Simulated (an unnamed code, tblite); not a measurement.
# The cluster B5−: which spin state is lowest

Aim: set other spin states of the cluster B5− against its singlet, on many levels of theory.

Computed with the unnamed code, Gaussian basis. Level: as each input shows.

Levels to be run: triplet, relaxed (GFN1-xTB, GFN2-xTB, PBE0-D4/def2-TZVPD, PBE-D4/def2-TZVPD, r2SCAN-D4/def2-TZVPD, CAM-B3LYP-D4/def2-TZVPD, revPBE-D4/def2-TZVPD, PBE-QIDH/def2-TZVPD, HSE06-D4/def2-TZVPD, ωB97M-V/def2-TZVPD, PBE+5HF/def2-TZVPD, PBE+10HF/def2-TZVPD, PBE+15HF/def2-TZVPD, PBE+35HF/def2-TZVPD, PBE+50HF/def2-TZVPD, HF/STO-3G, CCSD(T)/def2-TZVPPD, MP2/def2-TZVPD, RPA/def2-TZVPD); quintet, relaxed (GFN1-xTB, GFN2-xTB, PBE0-D4/def2-TZVPD, PBE-D4/def2-TZVPD, r2SCAN-D4/def2-TZVPD, CAM-B3LYP-D4/def2-TZVPD, revPBE-D4/def2-TZVPD, PBE-QIDH/def2-TZVPD, HSE06-D4/def2-TZVPD, ωB97M-V/def2-TZVPD, PBE+5HF/def2-TZVPD, PBE+10HF/def2-TZVPD, PBE+15HF/def2-TZVPD, PBE+35HF/def2-TZVPD, PBE+50HF/def2-TZVPD, HF/STO-3G, CCSD(T)/def2-TZVPPD, MP2/def2-TZVPD, RPA/def2-TZVPD); broken-symmetry singlet, at the geometry of the singlet (PBE0-D4/def2-TZVPD, PBE-D4/def2-TZVPD, r2SCAN-D4/def2-TZVPD); the singlet's energies come from earlier runs.

1 further run of the same task is left out (set aside as unsound or not needed). Runs told in other sessions of the task aren't counted.

## (1) The relaxed structure

The singlet was relaxed beforehand with r2SCAN-D4/def2-SVPD. At that level it is the lowest of the isomers that a small search found.

5 atoms, charge -1, spin multiplicity 1.

Atoms are counted from 1 here; the program's logs count them from 0.

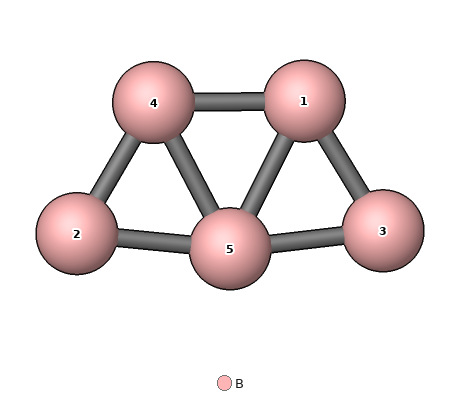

The geometry (boron pink); atoms are numbered from 1 in the order of the file.

The ion is computed in the gas phase, without counter-ions or solvent.

## (2) Relaxing the triplet

in.yaml

```yaml
crystal:
  periodic: [false, false, false]
  atoms:
    - {symbol: B, position_ang: [0.523767, 1.044414, -0.091020]}
    - {symbol: B, position_ang: [-1.411570, -0.945189, 0.100479]}
    - {symbol: B, position_ang: [1.701194, -0.038487, -0.026600]}
    - {symbol: B, position_ang: [-1.007110, 0.598249, -0.032801]}
    - {symbol: B, position_ang: [0.193729, -0.658967, 0.049952]}
basis:
  gaussian: {orbitals: def2-SVPD}
total_charge: -1
magnetization: {spin_polarized: true, initial_magnetization: 2}
hamiltonian: {xc: r2scan, dispersion: d4}
scf: {omitted_lower_state_checks: [starts]}
output: {orbitals: {seedname: orbitals}}
relax: {f_tol: 0.02, max_steps: 100}
```

Command:

```sh
$ dft run in.yaml --threads 4 --pin off --events-out ev --progress --plain --max-ram 3916MiB
```

Log (excerpt; [...] marks lines left out):

```text
Functional definition: r2SCAN
  name "r2SCAN"
  cite "Furness, Kaplan, Ning, Perdew & Sun, J. Phys. Chem. Lett. 11, 8208 (2020) doi:10.1021/acs.jpclett.0c02405"
  cite "Furness, Kaplan, Ning, Perdew & Sun, J. Phys. Chem. Lett. 11, 9248 (2020) doi:10.1021/acs.jpclett.0c03077"
  parent r2scan
[...]
795 factors; their error is unknown
[...]
mean field -3370.88173465 eV, -123.8776188825 hartree, gradient 3.0e-5 eV, S^2 2.331668; 0 other end points of the search recorded, 0 dependent functions left out
[...]
reference -3370.88175761 eV, -123.8776197266 hartree; 14, 12 occupied and 86, 88 virtual orbitals, 795 factors
[...]
reference -3370.96938561 eV, -123.8808399960 hartree; 14, 12 occupied and 86, 88 virtual orbitals, 795 factors
Total energy: -3371.00165719 eV, -123.8820259549 hartree
Atom 0 at     0.537418     1.042040    -0.092645 Å, force    -0.004160    -0.000742    -0.000069 eV/Å
Atom 1 at    -1.403313    -0.911905     0.097002 Å, force    -0.000323    -0.000132    -0.000086 eV/Å
Atom 2 at     1.676105    -0.014939    -0.027109 Å, force     0.000392     0.000101     0.000083 eV/Å
Atom 3 at    -1.017488     0.589106    -0.030345 Å, force     0.003937     0.001593     0.000005 eV/Å
Atom 4 at     0.207288    -0.704282     0.053107 Å, force     0.000155    -0.000819     0.000067 eV/Å
Dipole moment:    -0.017400     0.059119    -0.004458 e Å
Checks for a lower state left out: starts
```

Wall time 4.1 s (4 threads of AMD EPYC 9R45, shared host).

Relaxation path:

```
step  energy from step 1 (eV)  largest force component (eV/Å)
   1                   0.0000                          1.4173
   2                  -0.0724                          0.5075
   3                  -0.0876                          0.0404
   4                  -0.0877                          0.0042
```

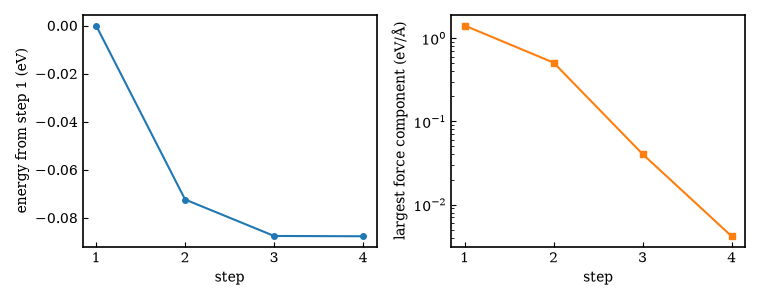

Energy and force, step by step.

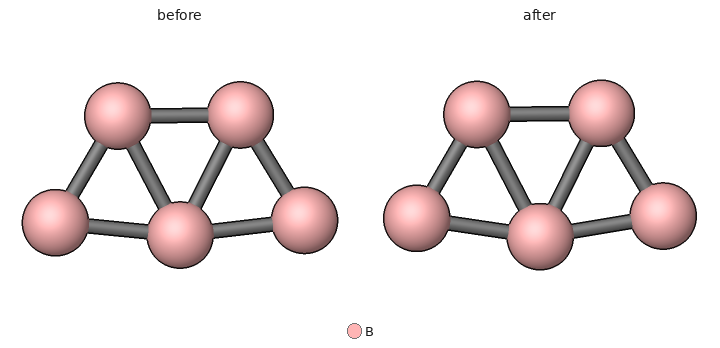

The geometry before (left) and after (right).

Distances of close pairs at the start and the end, largest changes first:

```
 bond  before (Å)  after (Å)  change (Å)
B2–B4       1.601      1.555      -0.046
B1–B3       1.601      1.555      -0.046
B4–B5       1.741      1.783      +0.043
B1–B5       1.741      1.783      +0.042
B1–B4       1.596      1.621      +0.025
B3–B5       1.632      1.625      -0.007
B2–B5       1.631      1.625      -0.007
```

## (3) Triplet, first pass, PBE0-D4/def2-SVP

start.molden holds the orbitals of an earlier run on this state, given as this run's starting guess.

in.yaml

```yaml
crystal:
  periodic: [false, false, false]
  atoms:
    - {symbol: B, position_ang: [0.537418, 1.042040, -0.092645]}
    - {symbol: B, position_ang: [-1.403313, -0.911905, 0.097002]}
    - {symbol: B, position_ang: [1.676105, -0.014939, -0.027109]}
    - {symbol: B, position_ang: [-1.017488, 0.589106, -0.030345]}
    - {symbol: B, position_ang: [0.207288, -0.704282, 0.053107]}
basis:
  gaussian: {orbitals: def2-SVP, initial_orbitals: start.molden}
total_charge: -1
magnetization: {spin_polarized: true, initial_magnetization: 2}
hamiltonian: {xc: pbe0, dispersion: d4}
output: {orbitals: {seedname: orbitals}}
```

Launched as before.

Log (excerpt; [...] marks lines left out):

```text
Functional definition: PBE0
  name "PBE0"
  cite "Adamo & Barone, J. Chem. Phys. 110, 6158 (1999) doi:10.1063/1.478522"
  cite "Perdew, Burke & Ernzerhof, Phys. Rev. Lett. 77, 3865 (1996) doi:10.1103/PhysRevLett.77.3865"
  parent pbe
[...]
770 factors; their error is unknown
[...]
mean field -3368.01161003 eV, -123.7721437482 hartree, gradient 1.3e-5 eV, S^2 2.274149; 3 other end points of the search recorded, 0 dependent functions left out
reference -3368.01163294 eV, -123.7721445903 hartree; 14, 12 occupied and 56, 58 virtual orbitals, 770 factors
Total energy: -3368.14118562 eV, -123.7769055635 hartree
```

Run time: 0.6 s. Hardware: 4 threads of AMD EPYC 9R45, shared host.

Report: HOMO -0.10 eV, LUMO 2.22 eV (over both spins); ⟨S²⟩ 2.274 (pure: 2.00). Doubts: spin contamination.

## (4) Triplet, GFN1-xTB

Tight binding, by tblite at 300 K electronic temperature and without a spin-polarisation term:

```python
tblite.interface.Calculator('GFN1-xTB', numbers, positions, charge=-1, uhf=2).singlepoint()
```

Energy -190.4695 eV.

## (5) Triplet, GFN2-xTB

Tight binding, by tblite at 300 K electronic temperature and without a spin-polarisation term:

```python
tblite.interface.Calculator('GFN2-xTB', numbers, positions, charge=-1, uhf=2).singlepoint()
```

Energy -158.9734 eV.

## (6) Triplet, PBE0-D4/def2-TZVPD

in.yaml, as its differences from that of step 3:

```diff
@@ -9,3 +9,3 @@
 basis:
-  gaussian: {orbitals: def2-SVP, initial_orbitals: start.molden}
+  gaussian: {orbitals: def2-TZVPD, initial_orbitals: start.molden}
 total_charge: -1
@@ -13,2 +13,3 @@
 hamiltonian: {xc: pbe0, dispersion: d4}
+scf: {omitted_lower_state_checks: [starts]}
 output: {orbitals: {seedname: orbitals}}
```

The command is unchanged.

Log (excerpt; [...] marks lines left out):

```text
Functional definition: PBE0
  name "PBE0"
  cite "Adamo & Barone, J. Chem. Phys. 110, 6158 (1999) doi:10.1063/1.478522"
  cite "Perdew, Burke & Ernzerhof, Phys. Rev. Lett. 77, 3865 (1996) doi:10.1103/PhysRevLett.77.3865"
  parent pbe
[...]
825 factors; their error is unknown
[...]
mean field -3371.55840282 eV, -123.9024859793 hartree, gradient 2.9e-5 eV, S^2 2.267367; 0 other end points of the search recorded, 0 dependent functions left out
reference -3371.55843426 eV, -123.9024871346 hartree; 14, 12 occupied and 171, 173 virtual orbitals, 825 factors
Total energy: -3371.68798694 eV, -123.9072481078 hartree
Checks for a lower state left out: starts
```

It took 2.2 s on 4 threads of AMD EPYC 9R45, shared host.

From the report: HOMO -0.28 eV, LUMO 1.93 eV (over both spins); ⟨S²⟩ 2.267 (pure: 2.00). Doubts: spin contamination.

## (7) Triplet, PBE-D4/def2-TZVPD

in.yaml, as its differences from that of step 6:

```diff
@@ -12,3 +12,3 @@
 magnetization: {spin_polarized: true, initial_magnetization: 2}
-hamiltonian: {xc: pbe0, dispersion: d4}
+hamiltonian: {xc: pbe, dispersion: d4}
 scf: {omitted_lower_state_checks: [starts]}
```

Same command.

Log (excerpt; [...] marks lines left out):

```text
Functional definition: PBE
  name "PBE"
  cite "Perdew, Burke & Ernzerhof, Phys. Rev. Lett. 77, 3865 (1996) doi:10.1103/PhysRevLett.77.3865"
  parent pbe
[...]
825 factors; their error is unknown
[...]
mean field -3371.20327096 eV, -123.8894351240 hartree, gradient 1.9e-5 eV, S^2 2.132438; 0 other end points of the search recorded, 0 dependent functions left out
reference -3371.20331355 eV, -123.8894366894 hartree; 14, 12 occupied and 171, 173 virtual orbitals, 825 factors
Total energy: -3371.35904814 eV, -123.8951598299 hartree
Checks for a lower state left out: starts
```

Run time: 1.1 s. Hardware: 4 threads of AMD EPYC 9R45, shared host.

Report: HOMO 0.55 eV, LUMO 1.07 eV (over both spins); ⟨S²⟩ 2.132 (pure: 2.00). Doubts: highest occupied level lies above zero.

## (8) Triplet, r2SCAN-D4/def2-TZVPD

in.yaml, as its differences from that of step 7:

```diff
@@ -12,3 +12,3 @@
 magnetization: {spin_polarized: true, initial_magnetization: 2}
-hamiltonian: {xc: pbe, dispersion: d4}
+hamiltonian: {xc: r2scan, dispersion: d4}
 scf: {omitted_lower_state_checks: [starts]}
```

Same command.

Log (excerpt; [...] marks lines left out):

```text
Functional definition: r2SCAN
  name "r2SCAN"
  cite "Furness, Kaplan, Ning, Perdew & Sun, J. Phys. Chem. Lett. 11, 8208 (2020) doi:10.1021/acs.jpclett.0c02405"
  cite "Furness, Kaplan, Ning, Perdew & Sun, J. Phys. Chem. Lett. 11, 9248 (2020) doi:10.1021/acs.jpclett.0c03077"
  parent r2scan
[...]
825 factors; their error is unknown
[...]
mean field -3374.48622356 eV, -124.0100814067 hartree, gradient 2.0e-5 eV, S^2 2.299817; 0 other end points of the search recorded, 0 dependent functions left out
reference -3374.48624778 eV, -124.0100822968 hartree; 14, 12 occupied and 171, 173 virtual orbitals, 825 factors
Total energy: -3374.51851936 eV, -124.0112682557 hartree
Checks for a lower state left out: starts
```

Run time: 1.5 s. Hardware: 4 threads of AMD EPYC 9R45, shared host.

Report: HOMO 0.32 eV, LUMO 1.41 eV (over both spins); ⟨S²⟩ 2.300 (pure: 2.00). Doubts: spin contamination, highest occupied level lies above zero.

## (9) Triplet, CAM-B3LYP-D4/def2-TZVPD

in.yaml, as its differences from that of step 8:

```diff
@@ -12,3 +12,3 @@
 magnetization: {spin_polarized: true, initial_magnetization: 2}
-hamiltonian: {xc: r2scan, dispersion: d4}
+hamiltonian: {xc: {name: CAM-B3LYP}, dispersion: d4}
 scf: {omitted_lower_state_checks: [starts]}
```

Same command.

Log (excerpt; [...] marks lines left out):

```text
Functional definition: CAM-B3LYP
  name "CAM-B3LYP"
  cite "Yanai, Tew & Handy, Chem. Phys. Lett. 393, 51 (2004) doi:10.1016/j.cplett.2004.06.011"
  cite "Iikura, Tsuneda, Yanai & Hirao, J. Chem. Phys. 115, 3540 (2001) doi:10.1063/1.1383587"
  cite "Becke, Phys. Rev. A 38, 3098 (1988) doi:10.1103/PhysRevA.38.3098"
  cite "Lee, Yang & Parr, Phys. Rev. B 37, 785 (1988) doi:10.1103/PhysRevB.37.785"
[...]
825 factors; their error is unknown
305 factors; integrals over basis functions are off by at most 2.7e-5 eV
[...]
mean field -3373.16392334 eV, -123.9614877702 hartree, gradient 6.6e-6 eV, S^2 2.282033; 0 other end points of the search recorded, 0 dependent functions left out
reference -3373.16402355 eV, -123.9614914529 hartree; 14, 12 occupied and 171, 173 virtual orbitals, 825 factors
Total energy: -3373.29652117 eV, -123.9663606504 hartree
Checks for a lower state left out: starts
```

Wall time 2.4 s (4 threads of AMD EPYC 9R45, shared host); peak memory 0.6 GiB.

Report: HOMO -1.24 eV, LUMO 2.71 eV (over both spins); ⟨S²⟩ 2.282 (pure: 2.00). Doubts: spin contamination.

## (10) Triplet, revPBE-D4/def2-TZVPD

in.yaml, as its differences from that of step 9:

```diff
@@ -12,3 +12,3 @@
 magnetization: {spin_polarized: true, initial_magnetization: 2}
-hamiltonian: {xc: {name: CAM-B3LYP}, dispersion: d4}
+hamiltonian: {xc: {name: revPBE}, dispersion: d4}
 scf: {omitted_lower_state_checks: [starts]}
```

The command is unchanged.

Log (excerpt; [...] marks lines left out):

```text
Functional definition: revPBE
  name "revPBE"
  cite "Zhang & Yang, Phys. Rev. Lett. 80, 890 (1998) doi:10.1103/PhysRevLett.80.890"
  cite "Perdew, Burke & Ernzerhof, Phys. Rev. Lett. 77, 3865 (1996) doi:10.1103/PhysRevLett.77.3865"
[...]
825 factors; their error is unknown
[...]
mean field -3375.89210264 eV, -124.0617465103 hartree, gradient 1.4e-5 eV, S^2 2.148212; 0 other end points of the search recorded, 0 dependent functions left out
reference -3375.89215569 eV, -124.0617484597 hartree; 14, 12 occupied and 171, 173 virtual orbitals, 825 factors
Total energy: -3376.35043708 eV, -124.0785899902 hartree
Checks for a lower state left out: starts
```

Run time: 1.1 s. Hardware: 4 threads of AMD EPYC 9R45, shared host.

Report: HOMO 0.59 eV, LUMO 1.19 eV (over both spins); ⟨S²⟩ 2.148 (pure: 2.00). Doubts: highest occupied level lies above zero.

## (11) Triplet, PBE-QIDH/def2-TZVPD

in.yaml, as its differences from that of step 10:

```diff
@@ -12,4 +12,3 @@
 magnetization: {spin_polarized: true, initial_magnetization: 2}
-hamiltonian: {xc: {name: revPBE}, dispersion: d4}
+hamiltonian: {xc: {name: PBE-QIDH}}
 scf: {omitted_lower_state_checks: [starts]}
-output: {orbitals: {seedname: orbitals}}
```

Same command.

Log (excerpt; [...] marks lines left out):

```text
Functional definition: PBE-QIDH
  name "PBE-QIDH"
  cite "Brémond, Sancho-García, Pérez-Jiménez & Adamo, J. Chem. Phys. 141, 031101 (2014) doi:10.1063/1.4890314"
  cite "Perdew, Burke & Ernzerhof, Phys. Rev. Lett. 77, 3865 (1996) doi:10.1103/PhysRevLett.77.3865"
[...]
1135 factors; integrals over basis functions are off by at most 9.5e-4 eV
[...]
mean field -3365.73167106 eV, -123.6883575366 hartree, gradient 3.0e-6 eV, S^2 2.573177; 0 other end points of the search recorded, 0 dependent functions left out
5 core orbitals not correlated: weight in the atoms' cores, before any rotation towards them, 1.000 or more for the frozen orbitals, at most 0.000 for the correlated occupied ones
reference -3365.73168449 eV, -123.6883580302 hartree; 9, 7 occupied and 171, 173 virtual orbitals, 1135 factors
second order -14.00898769 eV of doubles, -0.00000000 eV of singles
Total energy: -3370.40134705 eV, -123.8599649642 hartree
Checks for a lower state left out: starts
```

It took 2.2 s on 4 threads of AMD EPYC 9R45, shared host.

From the report: ⟨S²⟩ 2.573 (pure: 2.00). Doubts: spin contamination.

## (12) Triplet, HSE06-D4/def2-TZVPD

in.yaml, as its differences from that of step 11:

```diff
@@ -12,3 +12,4 @@
 magnetization: {spin_polarized: true, initial_magnetization: 2}
-hamiltonian: {xc: {name: PBE-QIDH}}
+hamiltonian: {xc: hse06, dispersion: d4}
 scf: {omitted_lower_state_checks: [starts]}
+output: {orbitals: {seedname: orbitals}}
```

The command is unchanged.

Log (excerpt; [...] marks lines left out):

```text
Functional definition: HSE06
  name "HSE06"
  cite "Heyd, Scuseria & Ernzerhof, J. Chem. Phys. 118, 8207 (2003) doi:10.1063/1.1564060"
  cite "Krukau, Vydrov, Izmaylov & Scuseria, J. Chem. Phys. 125, 224106 (2006) doi:10.1063/1.2404663"
  cite "Heyd & Scuseria, J. Chem. Phys. 120, 7274 (2004) doi:10.1063/1.1668634"
  cite "Ernzerhof & Perdew, J. Chem. Phys. 109, 3313 (1998) doi:10.1063/1.476928"
[...]
825 factors; their error is unknown
102 factors; integrals over basis functions are off by at most 2.8e-6 eV
[...]
mean field -3371.32565080 eV, -123.8939325003 hartree, gradient 3.1e-5 eV, S^2 2.258211; 0 other end points of the search recorded, 0 dependent functions left out
reference -3371.32569250 eV, -123.8939340329 hartree; 14, 12 occupied and 171, 173 virtual orbitals, 825 factors
Total energy: -3371.44702882 eV, -123.8983930601 hartree
Checks for a lower state left out: starts
```

Wall time 1.4 s (4 threads of AMD EPYC 9R45, shared host).

From the report: HOMO 0.10 eV, LUMO 1.57 eV (over both spins); ⟨S²⟩ 2.258 (pure: 2.00). Doubts: spin contamination, highest occupied level lies above zero.

## (13) Triplet, ωB97M-V/def2-TZVPD

in.yaml, as its differences from that of step 12:

```diff
@@ -12,3 +12,3 @@
 magnetization: {spin_polarized: true, initial_magnetization: 2}
-hamiltonian: {xc: hse06, dispersion: d4}
+hamiltonian: {xc: {name: wB97M-V}}
 scf: {omitted_lower_state_checks: [starts]}
```

The command is unchanged.

Log (excerpt; [...] marks lines left out):

```text
Functional definition: wB97M-V
  name "wB97M-V"
  cite "Mardirossian & Head-Gordon, J. Chem. Phys. 144, 214110 (2016) doi:10.1063/1.4952647"
  cite "Becke, J. Chem. Phys. 107, 8554 (1997) doi:10.1063/1.475007"
  cite "Vydrov & Van Voorhis, J. Chem. Phys. 133, 244103 (2010) doi:10.1063/1.3521275"
  # Of w^i u^j: cxij and so on, Table III.
[...]
  gx(w, u) = 1 - cx + cx01*u + cx10*w
[...]
825 factors; their error is unknown
305 factors; integrals over basis functions are off by at most 3.3e-5 eV
[...]
mean field -3374.56672278 eV, -124.0130396987 hartree, gradient 1.6e-5 eV, S^2 2.223640; 0 other end points of the search recorded, 0 dependent functions left out
reference -3374.56677112 eV, -124.0130414751 hartree; 14, 12 occupied and 171, 173 virtual orbitals, 825 factors
Total energy: -3374.56677112 eV, -124.0130414751 hartree
Checks for a lower state left out: starts
```

Run time: 6.5 s. Hardware: 4 threads of AMD EPYC 9R45, shared host; peak memory 0.74 GiB.

Report: HOMO -1.99 eV, LUMO 3.08 eV (over both spins); ⟨S²⟩ 2.224 (pure: 2.00). Doubts: spin contamination.

[end of part 1 of 4]
